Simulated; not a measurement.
# Phonons of CdSe, coloured by their Grüneisen parameters

CdSe in the cubic space group F4̄3m; a = 6.008 Å. Phonons computed with LDA by density-functional perturbation theory on 4 × 4 × 4 wavevectors (a plane-wave cutoff of 420 eV and 12 × 12 × 12 k-points).

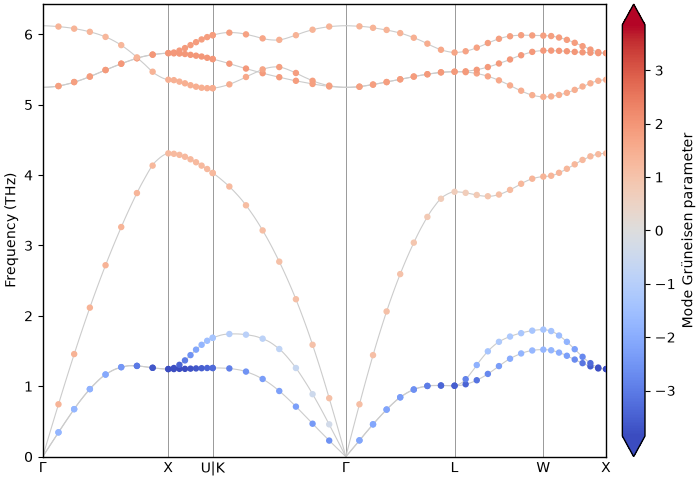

The Grüneisen parameter of a mode, −d ln ω / d ln V, tells how its frequency responds to a change of volume; here it comes from phonons at 98.5 and 101.5 % of the volume. Apart from Γ itself it runs on this path from −3.94 (at X, 1.24 THz) to 1.96 (between X and Γ, about 12 % of the way from X, 5.71 THz). 33 % of the points are negative: these modes stiffen as the crystal expands, and where they dominate, at low temperature, they can make it contract on heating.

The run (DFPT phonons, LDA, CdSe, 2 atoms, k-mesh 12×12×12, cutoff 420 eV, q-mesh 4×4×4) took 7.3 min on 4 threads of Arm Neoverse V2, shared host.
